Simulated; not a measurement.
# Which axis? Three views of Sr₂CuTeO₆

Sr₂CuTeO₆ (space group I4/m, No. 87); a = 5.372 Å and c = 8.427 Å. This is the relaxed structure, by PBEsol with D3(BJ) dispersion.

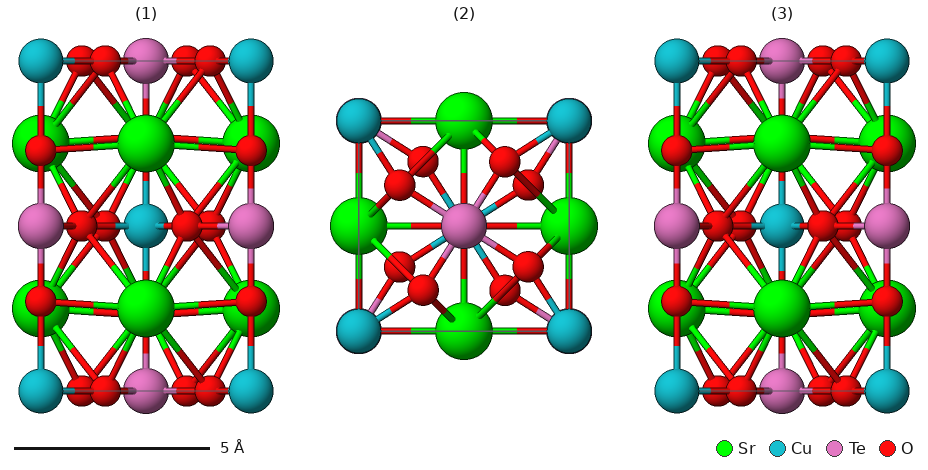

## Read from the plot

1. Which panel looks down c?

## Answers

1. Panel (2). Down c the outline of a tetragonal cell is a square, 5.37 Å on a side. The other two show rectangles of 5.37 by 8.43 Å.

Atoms that lie behind one another merge in such a view: the 45 balls drawn show at 33 places down a, 33 places down b and 17 places down c.

Cost of the run (cell relaxation, PBEsol+D3(BJ), spin-polarised, Sr2CuTeO6, 10 atoms, k-mesh 6×6×6, cutoff 420 eV): 1.9 min of wall time on 4 threads of Arm Neoverse V1, shared host.
